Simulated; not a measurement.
# Density of states of La₂O₃ by PBE, PBE+U and PBEsol

La₂O₃ in the trigonal space group P3̄m1; a = 3.931 Å and c = 6.112 Å. The same cell was run with PBE, PBE+U and PBEsol. Each set counts from its own valence-band top. Curves are smoothed (Gaussian, σ = 0.1 eV). An effective U acts on La f (6 eV).

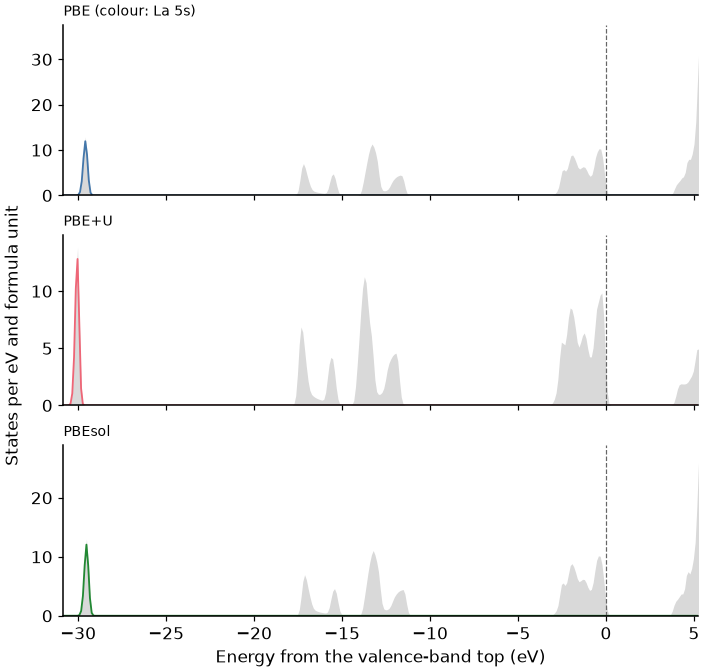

Means are taken over the group of filled bands that holds most of a shell.

| level | gap (eV) | mean energy of filled La 5s (eV) | mean energy of filled O 2p (eV) |
| --- | --- | --- | --- |
| PBE | 3.84 | −29.59 | −1.21 |
| PBE+U | 3.83 | −30.07 | −1.22 |
| PBEsol | 3.77 | −29.53 | −1.23 |

PBE gives the widest gap, 3.84 eV, and PBEsol the narrowest, 3.77 eV. Counted from the valence-band top, the filled La 5s states lie at −29.53 eV on average with PBEsol and at −30.07 eV with PBE+U.

Values given without a source come from calculations.

What the underlying runs cost (SCF, bands and DOS, La2O3, 5 atoms, k-mesh 6×6×4, cutoff 420 eV, dense mesh 12×12×8), all on 4 threads of Arm Neoverse N1, shared host:

| level | wall time |
| --- | --- |
| PBE | 11 s |
| PBE+U | 14 s |
| PBEsol | 11 s |
